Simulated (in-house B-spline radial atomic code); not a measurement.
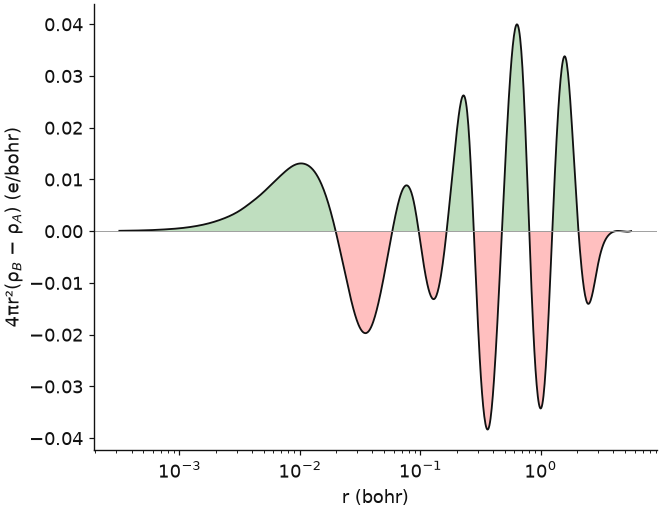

The europium ion Eu³⁺ in [Xe] 4f6 (high spin) was computed by two methods: AM05; LDA (PW92). Both runs are non-relativistic, spin-polarised and spherical. Computed with an in-house B-spline radial code.

The plot shows the radial density of run B less that of run A; on the logarithmic r axis, areas aren't charges.

A is LDA (PW92) and B is AM05.

### How do the two densities differ?

B holds 0.027 electrons more than A where the difference is positive (most at r = 0.63 bohr) and as many fewer where it is negative (most at r = 0.36 bohr), out of 60 electrons.

Run times: of two timed runs behind this, the shorter took 0.34 s of wall time and the longer 0.36 s, on one thread (processor not recorded).
